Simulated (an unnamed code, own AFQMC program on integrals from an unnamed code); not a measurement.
# AlNH (quartet): AFQMC on the coupled-cluster ladder, cc-pVTZ

Aim: compute AlNH (quartet) with auxiliary-field quantum Monte Carlo on the same integrals as coupled cluster, and set the energies side by side.

The runs use the unnamed code, Gaussian basis, and an in-house AFQMC program on its integrals; all values are calculated; cc-pVTZ, frozen cores.

The runs, in order: PBE (unrestricted); r2SCAN (unrestricted); PBE0 (unrestricted); B3LYP (unrestricted); CCSD(T) on UHF; wB97M-V (unrestricted); B2PLYP (unrestricted); CCSDT(Q) on UHF; CCSD(T) on UHF; CCSD(T) on UHF; Phaseless AFQMC, CISD trial on UHF; Phaseless AFQMC, single-determinant trial on UHF; Free-projection AFQMC, CISD trial on UHF.

1 further run of the same task is left out (it didn't finish).

## (1) The geometry

The geometry is a PBE0/def2-TZVP stationary point (not a proven minimum) of the parent state, kept for this charge and spin.

3 atoms, charge 0, spin multiplicity 4.

Atoms are counted from 1 here; the program's logs count them from 0.

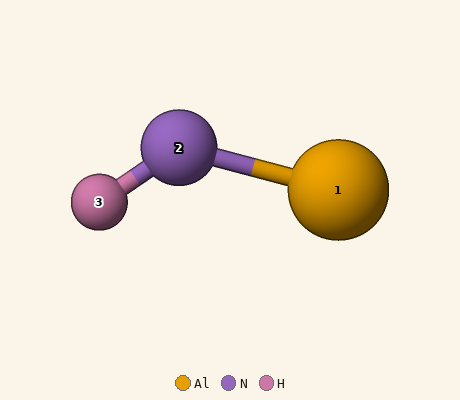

The structure; aluminium amber, nitrogen purple, hydrogen pink; atoms are numbered from 1 in the order of the file.

As a file:

```xyz
3

Al    0.0000    0.0327    0.6365
N     0.0000   -0.1067   -1.0953
H     0.0000    0.6075   -1.8184
```

## (2) PBE (unrestricted)

in.yaml

```yaml
crystal:
  periodic: [false, false, false]
  atoms:
    - {symbol: Al, position_ang: [0.000000, 0.032676, 0.636525]}
    - {symbol: N, position_ang: [0.000000, -0.106661, -1.095305]}
    - {symbol: H, position_ang: [0.000000, 0.607486, -1.818390]}
basis:
  gaussian: {orbitals: cc-pVTZ}
magnetization: {spin_polarized: true, initial_magnetization: 3}
hamiltonian: {xc: {name: PBE}}
output: {orbitals: {seedname: orbitals}}
```

Started as:

```console
dft run in.yaml --threads 1 --pin off --events-out ev --progress --plain --max-ram 5632MiB --backend cpu
```

What it wrote:

```text
Functional definition: PBE
  name "PBE"
  cite "Perdew, Burke & Ernzerhof, Phys. Rev. Lett. 77, 3865 (1996) doi:10.1103/PhysRevLett.77.3865"
  parent pbe
  parameter kappa = 0.804
  parameter beta = 0.06672455060314922
  exchange = pbe_x(kappa = kappa, mu = beta*pi^2/3)
  correlation = pbe_c(beta = beta)
508 factors; their error is unknown
mean field evaluation 1: about -8087.4867 eV, gradient 3.7e1 eV
mean field evaluation 2: about -8043.3534 eV, gradient 7.9e1 eV
mean field evaluation 4: about -8092.7201 eV, gradient 9.6e0 eV
mean field evaluation 8: about -8093.4123 eV, gradient 9.8e-2 eV
mean field evaluation 16: about -8093.4123 eV, gradient 2.7e-5 eV
mean field evaluation 32: about -8087.4867 eV, gradient 3.7e1 eV
mean field evaluation 64: about -8093.4224 eV, gradient 8.2e-7 eV
mean field evaluation 96: about -8093.4123 eV, gradient 8.4e-6 eV
mean field evaluation 128: about -8093.0840 eV, gradient 7.2e-1 eV
mean field evaluation 160: about -8093.4324 eV, gradient 8.5e-1 eV
mean field -8093.44211973 eV, -297.4285119680 hartree, gradient 6.4e-6 eV, S^2 3.753994; 17 other end points of the search recorded, 0 dependent functions left out
reference -8093.44215294 eV, -297.4285131883 hartree; 12, 9 occupied and 66, 69 virtual orbitals, 508 factors
Total energy: -8093.44215294 eV, -297.4285131883 hartree
```

Run time: 9.5 s. Hardware: 1 thread of AMD EPYC 7R13 (Zen 3), shared host; peak memory 1.7 GiB.

From the report: ⟨S²⟩ of the determinant 3.754 (pure quartet: 3.75).

## (3) r2SCAN (unrestricted)

Edit in.yaml of step 2 so:

```diff
@@ -9,3 +9,2 @@
 magnetization: {spin_polarized: true, initial_magnetization: 3}
-hamiltonian: {xc: {name: PBE}}
-output: {orbitals: {seedname: orbitals}}
+hamiltonian: {xc: {name: r2SCAN}}
```

Same command.

What it wrote (excerpt; [...] marks lines left out):

```text
Functional definition: r2SCAN
  name "r2SCAN"
  cite "Furness, Kaplan, Ning, Perdew & Sun, J. Phys. Chem. Lett. 11, 8208 (2020) doi:10.1021/acs.jpclett.0c02405"
  cite "Furness, Kaplan, Ning, Perdew & Sun, J. Phys. Chem. Lett. 11, 9248 (2020) doi:10.1021/acs.jpclett.0c03077"
  parent r2scan
[...]
508 factors; their error is unknown
[...]
mean field -8097.59465126 eV, -297.5811146870 hartree, gradient 7.4e-6 eV, S^2 3.758543; 15 other end points of the search recorded, 0 dependent functions left out
reference -8097.59466544 eV, -297.5811152080 hartree; 12, 9 occupied and 66, 69 virtual orbitals, 508 factors
Total energy: -8097.59466544 eV, -297.5811152080 hartree
```

It took 19 s on 1 thread of AMD EPYC 7R13 (Zen 3), shared host; peak memory 1.7 GiB.

From the report: ⟨S²⟩ of the determinant 3.759 (pure quartet: 3.75).

## (4) PBE0 (unrestricted)

Edit in.yaml of step 3 so:

```diff
@@ -9,2 +9,3 @@
 magnetization: {spin_polarized: true, initial_magnetization: 3}
-hamiltonian: {xc: {name: r2SCAN}}
+hamiltonian: {xc: {name: PBE0}}
+output: {orbitals: {seedname: orbitals}}
```

The command is unchanged.

What it wrote (excerpt; [...] marks lines left out):

```text
Functional definition: PBE0
  name "PBE0"
  cite "Adamo & Barone, J. Chem. Phys. 110, 6158 (1999) doi:10.1063/1.478522"
  cite "Perdew, Burke & Ernzerhof, Phys. Rev. Lett. 77, 3865 (1996) doi:10.1103/PhysRevLett.77.3865"
  parent pbe
[...]
523 factors; their error is unknown
[...]
mean field -8094.18393265 eV, -297.4557730899 hartree, gradient 5.5e-6 eV, S^2 3.755904; 8 other end points of the search recorded, 0 dependent functions left out
reference -8094.18395798 eV, -297.4557740207 hartree; 12, 9 occupied and 66, 69 virtual orbitals, 523 factors
Total energy: -8094.18395798 eV, -297.4557740207 hartree
```

It took 6 s on 1 thread of AMD EPYC 7R13 (Zen 3), shared host; peak memory 1.7 GiB.

From the report: ⟨S²⟩ of the determinant 3.756 (pure quartet: 3.75).

## (5) B3LYP (unrestricted)

Edit in.yaml of step 4 so:

```diff
@@ -9,3 +9,2 @@
 magnetization: {spin_polarized: true, initial_magnetization: 3}
-hamiltonian: {xc: {name: PBE0}}
-output: {orbitals: {seedname: orbitals}}
+hamiltonian: {xc: {name: B3LYP}}
```

Launched as before.

What it wrote (excerpt; [...] marks lines left out):

```text
Functional definition: B3LYP
  name "B3LYP"
  cite "Stephens, Devlin, Chabalowski & Frisch, J. Phys. Chem. 98, 11623 (1994) doi:10.1021/j100096a001"
  cite "Becke, Phys. Rev. A 38, 3098 (1988) doi:10.1103/PhysRevA.38.3098"
  cite "Lee, Yang & Parr, Phys. Rev. B 37, 785 (1988) doi:10.1103/PhysRevB.37.785"
  cite "Vosko, Wilk & Nusair, Can. J. Phys. 58, 1200 (1980) doi:10.1139/p80-159"
[...]
520 factors; their error is unknown
[...]
mean field -8099.51103669 eV, -297.6515405525 hartree, gradient 6.1e-6 eV, S^2 3.756010; 9 other end points of the search recorded, 0 dependent functions left out
reference -8099.51121630 eV, -297.6515471530 hartree; 12, 9 occupied and 66, 69 virtual orbitals, 520 factors
Total energy: -8099.51121630 eV, -297.6515471530 hartree
```

Run time: 6 s. Hardware: 1 thread of AMD EPYC 7R13 (Zen 3), shared host; peak memory 1.7 GiB.

From the report: ⟨S²⟩ of the determinant 3.756 (pure quartet: 3.75).

## (6) CCSD(T) on UHF

Edit in.yaml of step 5 so:

```diff
@@ -9,2 +9,2 @@
 magnetization: {spin_polarized: true, initial_magnetization: 3}
-hamiltonian: {xc: {name: B3LYP}}
+correlation: {method: ccsd_t, electrons: outside_noble_gas, hamiltonian_folder: ham}
```

Started as:

```console
dft run in.yaml --threads 1 --pin off --events-out ev --progress --plain --max-ram 16896MiB --backend cuda --devices 0, --max-vram 18GiB
```

What it wrote (excerpt; [...] marks lines left out):

```text
Functional definition: HF
  name "HF"
  cite "Fock, Z. Phys. 61, 126 (1930) doi:10.1007/BF01340294"
  parent pbe
[...]
476 factors; integrals over basis functions are off by at most 1.1e-3 eV
[...]
mean field -8078.00017907 eV, -296.8610311157 hartree, gradient 2.5e-6 eV, S^2 3.763305; 23 other end points of the search recorded, 0 dependent functions left out
determinant -8078.00017907 eV, -296.8610311157 hartree, with singles and doubles -8083.98801620 eV, -297.0810800714 hartree
determinant -8077.99195992 eV, -296.8607290674 hartree, with singles and doubles -8083.97367239 eV, -297.0805529462 hartree
determinant -8077.94931089 eV, -296.8591617444 hartree, with singles and doubles -8083.95050189 eV, -297.0797014461 hartree
determinant -8077.69319790 eV, -296.8497497659 hartree, with singles and doubles -8083.67376248 eV, -297.0695314603 hartree
[...]
determinant -8078.00017907 eV, -296.8610311157 hartree, with singles and doubles -8083.95484701 eV, -297.0798611261 hartree
determinant -8077.99195992 eV, -296.8607290674 hartree, with singles and doubles -8083.94205779 eV, -297.0793911310 hartree
determinant -8077.94931089 eV, -296.8591617444 hartree, with singles and doubles -8083.91793268 eV, -297.0785045495 hartree
determinant -8077.69319790 eV, -296.8497497659 hartree, with singles and doubles -8083.64536796 eV, -297.0684879810 hartree
6 core orbitals not correlated: weight in the atoms' cores, before any rotation towards them, 1.000 or more for the frozen orbitals, at most 0.000 for the correlated occupied ones
reference -8078.00017907 eV, -296.8610311157 hartree; 6, 3 occupied and 66, 69 virtual orbitals, 476 factors
second order -5.43447164 eV of doubles, -0.00000000 eV of singles
cycle   1  -5.95466726 eV  change    6.7e-7 eV  update   6.5e-6
perturbative correction -0.22495734 eV, -0.0082670297 hartree
Total energy: -8084.17980367 eV, -297.0881281310 hartree
```

Wall time 51 s (1 × NVIDIA H100 80GB HBM3 with 1 thread of AMD EPYC 7R13 (Zen 3), shared host); peak host memory 1.7 GiB.

From the report: ⟨S²⟩ of the determinant 3.763 (pure quartet: 3.75); correlation -6.1796 eV; T1 0.024; largest double amplitude 0.03.

This run also writes the integrals to the folder ham.

## (7) wB97M-V (unrestricted)

Edit in.yaml of step 6 so:

```diff
@@ -9,2 +9,3 @@
 magnetization: {spin_polarized: true, initial_magnetization: 3}
-correlation: {method: ccsd_t, electrons: outside_noble_gas, hamiltonian_folder: ham}
+hamiltonian: {xc: {name: wB97M-V}}
+output: {orbitals: {seedname: orbitals}}
```

Started as:

```console
dft run in.yaml --threads 1 --pin off --events-out ev --progress --plain --max-ram 5632MiB --backend cpu
```

What it wrote (excerpt; [...] marks lines left out):

```text
Functional definition: wB97M-V
  name "wB97M-V"
  cite "Mardirossian & Head-Gordon, J. Chem. Phys. 144, 214110 (2016) doi:10.1063/1.4952647"
  cite "Becke, J. Chem. Phys. 107, 8554 (1997) doi:10.1063/1.475007"
  cite "Vydrov & Van Voorhis, J. Chem. Phys. 133, 244103 (2010) doi:10.1063/1.3521275"
  # Of w^i u^j: cxij and so on, Table III.
[...]
  gx(w, u) = 1 - cx + cx01*u + cx10*w
  gss(w, u) = css00 + css04*u^4 + css10*w + css20*w^2 + css43*w^4*u^3
  gos(w, u) = cos00 + cos10*w + (cos20 + cos21*u)*w^2 + (cos60 + cos61*u)*w^6
[...]
      + integral(e_c_pw_mod_opposite_spin*gos(b97_w_opposite, b97_u_opposite)) + vv10(b, c)
508 factors; their error is unknown
111 factors; integrals over basis functions are off by at most 8.3e-5 eV
[...]
mean field -8097.69745931 eV, -297.5848928132 hartree, gradient 4.9e-6 eV, S^2 3.755608; 6 other end points of the search recorded, 0 dependent functions left out
reference -8097.69749229 eV, -297.5848940250 hartree; 12, 9 occupied and 66, 69 virtual orbitals, 508 factors
Total energy: -8097.69749229 eV, -297.5848940250 hartree
```

Run time: 14 s. Hardware: 1 thread of AMD EPYC 7R13 (Zen 3), shared host; peak memory 1.7 GiB.

From the report: ⟨S²⟩ of the determinant 3.756 (pure quartet: 3.75).

## (8) B2PLYP (unrestricted)

Edit in.yaml of step 7 so:

```diff
@@ -9,3 +9,3 @@
 magnetization: {spin_polarized: true, initial_magnetization: 3}
-hamiltonian: {xc: {name: wB97M-V}}
-output: {orbitals: {seedname: orbitals}}
+hamiltonian: {xc: {name: B2PLYP}}
+correlation: {electrons: outside_noble_gas}
```

The command is unchanged.

What it wrote (excerpt; [...] marks lines left out):

```text
Functional definition: B2PLYP
  name "B2PLYP"
  cite "Grimme, J. Chem. Phys. 124, 034108 (2006) doi:10.1063/1.2148954"
  cite "Becke, Phys. Rev. A 38, 3098 (1988) doi:10.1103/PhysRevA.38.3098"
  cite "Lee, Yang & Parr, Phys. Rev. B 37, 785 (1988) doi:10.1103/PhysRevB.37.785"
[...]
476 factors; integrals over basis functions are off by at most 1.1e-3 eV
[...]
mean field -8092.79465756 eV, -297.4047181720 hartree, gradient 3.5e-6 eV, S^2 3.759437; 6 other end points of the search recorded, 0 dependent functions left out
6 core orbitals not correlated: weight in the atoms' cores, before any rotation towards them, 1.000 or more for the frozen orbitals, at most 0.000 for the correlated occupied ones
reference -8092.79477250 eV, -297.4047223960 hartree; 6, 3 occupied and 66, 69 virtual orbitals, 476 factors
second order -6.70996351 eV of doubles, -0.00000000 eV of singles
Total energy: -8094.60646264 eV, -297.4713007809 hartree
```

Run time: 7 s. Hardware: 1 thread of AMD EPYC 7R13 (Zen 3), shared host; peak memory 1.7 GiB.

From the report: ⟨S²⟩ of the determinant 3.759 (pure quartet: 3.75).

## (9) CCSDT(Q) on UHF

Edit in.yaml of step 8 so:

```diff
@@ -9,3 +9,2 @@
 magnetization: {spin_polarized: true, initial_magnetization: 3}
-hamiltonian: {xc: {name: B2PLYP}}
-correlation: {electrons: outside_noble_gas}
+correlation: {method: ccsdt_q, electrons: outside_noble_gas}
```

Started as:

```console
dft run in.yaml --threads 1 --pin off --events-out ev --progress --plain --max-ram 16896MiB --backend cuda --devices 0, --max-vram 18GiB
```

What it wrote (excerpt; [...] marks lines left out):

```text
Functional definition: HF
  name "HF"
  cite "Fock, Z. Phys. 61, 126 (1930) doi:10.1007/BF01340294"
  parent pbe
[...]
939 factors; integrals over basis functions are off by at most 1.8e-7 eV
[...]
mean field -8078.00020767 eV, -296.8610321668 hartree, gradient 3.4e-6 eV, S^2 3.763305; 23 other end points of the search recorded, 0 dependent functions left out
determinant -8078.00020767 eV, -296.8610321668 hartree, with singles and doubles -8083.98805338 eV, -297.0810814377 hartree
determinant -8077.99198869 eV, -296.8607301249 hartree, with singles and doubles -8083.97370956 eV, -297.0805543122 hartree
determinant -8077.94933993 eV, -296.8591628117 hartree, with singles and doubles -8083.95053875 eV, -297.0797028005 hartree
determinant -8077.69322611 eV, -296.8497508024 hartree, with singles and doubles -8083.67380355 eV, -297.0695329697 hartree
[...]
determinant -8077.99198869 eV, -296.8607301249 hartree, with singles and doubles -8083.94208103 eV, -297.0793919851 hartree
determinant -8077.94933993 eV, -296.8591628117 hartree, with singles and doubles -8083.91795605 eV, -297.0785054086 hartree
determinant -8077.69322611 eV, -296.8497508024 hartree, with singles and doubles -8083.64539236 eV, -297.0684888775 hartree
6 core orbitals not correlated: weight in the atoms' cores, before any rotation towards them, 1.000 or more for the frozen orbitals, at most 0.000 for the correlated occupied ones
reference -8078.00020767 eV, -296.8610321668 hartree; 6, 3 occupied and 66, 69 virtual orbitals, 939 factors
second order -5.43448315 eV of doubles, -0.00000000 eV of singles
cycle   1  -5.73969160 eV  change   -3.1e-1 eV  update   6.8e-2
[...]
cycle  20  -6.22148759 eV  change   -7.3e-8 eV  update   2.5e-7
perturbative correction -0.02586313 eV, -0.0009504526 hartree
Total energy: -8084.24755839 eV, -297.0906180711 hartree
```

It took 68 s on 1 × NVIDIA H100 80GB HBM3 with 1 thread of AMD EPYC 7R13 (Zen 3), shared host; peak host memory 1.7 GiB.

From the report: ⟨S²⟩ of the determinant 3.763 (pure quartet: 3.75); correlation -6.2474 eV; T1 0.083; largest double amplitude 0.23.

## (10) CCSD(T) on UHF

Edit in.yaml of step 9 so:

```diff
@@ -7,4 +7,4 @@
 basis:
-  gaussian: {orbitals: cc-pVTZ}
+  gaussian: {orbitals: def2-TZVPP}
 magnetization: {spin_polarized: true, initial_magnetization: 3}
-correlation: {method: ccsdt_q, electrons: outside_noble_gas}
+correlation: {method: ccsd_t, electrons: outside_noble_gas}
```

The command is unchanged.

What it wrote (excerpt; [...] marks lines left out):

```text
Functional definition: HF
  name "HF"
  cite "Fock, Z. Phys. 61, 126 (1930) doi:10.1007/BF01340294"
  parent pbe
[...]
531 factors; integrals over basis functions are off by at most 9.4e-4 eV
[...]
mean field -8077.99759157 eV, -296.8609360268 hartree, gradient 1.7e-6 eV, S^2 3.763326; 22 other end points of the search recorded, 0 dependent functions left out
determinant -8077.99759157 eV, -296.8609360268 hartree, with singles and doubles -8083.95545633 eV, -297.0798835183 hartree
determinant -8077.99030782 eV, -296.8606683537 hartree, with singles and doubles -8083.94307825 eV, -297.0794286321 hartree
determinant -8077.94647575 eV, -296.8590575551 hartree, with singles and doubles -8083.91970766 eV, -297.0785697791 hartree
determinant -8077.69154360 eV, -296.8496889713 hartree, with singles and doubles -8083.64801705 eV, -297.0685853331 hartree
[...]
determinant -8077.99759157 eV, -296.8609360268 hartree, with singles and doubles -8083.92746324 eV, -297.0788547912 hartree
determinant -8077.99030782 eV, -296.8606683537 hartree, with singles and doubles -8083.91559053 eV, -297.0784184772 hartree
determinant -8077.94647575 eV, -296.8590575551 hartree, with singles and doubles -8083.89050474 eV, -297.0774965912 hartree
determinant -8077.69154360 eV, -296.8496889713 hartree, with singles and doubles -8083.62169027 eV, -297.0676178418 hartree
6 core orbitals not correlated: weight in the atoms' cores, before any rotation towards them, 1.000 or more for the frozen orbitals, at most 0.000 for the correlated occupied ones
reference -8077.99759157 eV, -296.8609360268 hartree; 6, 3 occupied and 75, 78 virtual orbitals, 531 factors
second order -5.40504904 eV of doubles, -0.00000000 eV of singles
cycle   1  -5.92987065 eV  change    1.0e-6 eV  update   6.3e-6
perturbative correction -0.22249018 eV, -0.0081763634 hartree
Total energy: -8084.14995241 eV, -297.0870311174 hartree
```

Wall time 52 s (1 × NVIDIA H100 80GB HBM3 with 1 thread of AMD EPYC 7R13 (Zen 3), shared host); peak host memory 1.7 GiB.

From the report: ⟨S²⟩ of the determinant 3.763 (pure quartet: 3.75); correlation -6.1524 eV; T1 0.024; largest double amplitude 0.03.

## (11) CCSD(T) on UHF

Edit in.yaml of step 10 so:

```diff
@@ -7,3 +7,3 @@
 basis:
-  gaussian: {orbitals: def2-TZVPP}
+  gaussian: {orbitals: "def2-QZVPP.json"}
 magnetization: {spin_polarized: true, initial_magnetization: 3}
```

The command is unchanged.

What it wrote (excerpt; [...] marks lines left out):

```text
Functional definition: HF
  name "HF"
  cite "Fock, Z. Phys. 61, 126 (1930) doi:10.1007/BF01340294"
  parent pbe
[...]
940 factors; integrals over basis functions are off by at most 8.5e-4 eV
[...]
mean field -8078.28257720 eV, -296.8714090556 hartree, gradient 1.9e-7 eV, S^2 3.763755; 21 other end points of the search recorded, 0 dependent functions left out
determinant -8078.28257720 eV, -296.8714090556 hartree, with singles and doubles -8084.68096333 eV, -297.1065454088 hartree
determinant -8078.27723183 eV, -296.8712126169 hartree, with singles and doubles -8084.66924140 eV, -297.1061146357 hartree
determinant -8078.23037890 eV, -296.8694908032 hartree, with singles and doubles -8084.64515465 eV, -297.1052294640 hartree
determinant -8077.97672808 eV, -296.8601693075 hartree, with singles and doubles -8084.37510535 eV, -297.0953053354 hartree
[...]
determinant -8078.28257720 eV, -296.8714090556 hartree, with singles and doubles -8084.58463842 eV, -297.1030055335 hartree
determinant -8078.27723183 eV, -296.8712126169 hartree, with singles and doubles -8084.57419831 eV, -297.1026218667 hartree
determinant -8078.23037890 eV, -296.8694908032 hartree, with singles and doubles -8084.54985711 eV, -297.1017273441 hartree
determinant -8077.97672808 eV, -296.8601693075 hartree, with singles and doubles -8084.27871186 eV, -297.0917629399 hartree
6 core orbitals not correlated: weight in the atoms' cores, before any rotation towards them, 1.000 or more for the frozen orbitals, at most 0.000 for the correlated occupied ones
reference -8078.28257720 eV, -296.8714090556 hartree; 6, 3 occupied and 145, 148 virtual orbitals, 940 factors
second order -5.84508514 eV of doubles, -0.00000000 eV of singles
cycle   1  -6.30206094 eV  change    2.7e-7 eV  update   8.4e-6
perturbative correction -0.25369642 eV, -0.0093231715 hartree
Total energy: -8084.83833456 eV, -297.1123286950 hartree
```

Run time: 20 s. Hardware: 1 × NVIDIA H100 80GB HBM3 with 1 thread of AMD EPYC 7R13 (Zen 3), shared host; peak host memory 1.7 GiB.

From the report: ⟨S²⟩ of the determinant 3.764 (pure quartet: 3.75); correlation -6.5558 eV; T1 0.026; largest double amplitude 0.03.

[end of part 1 of 2]
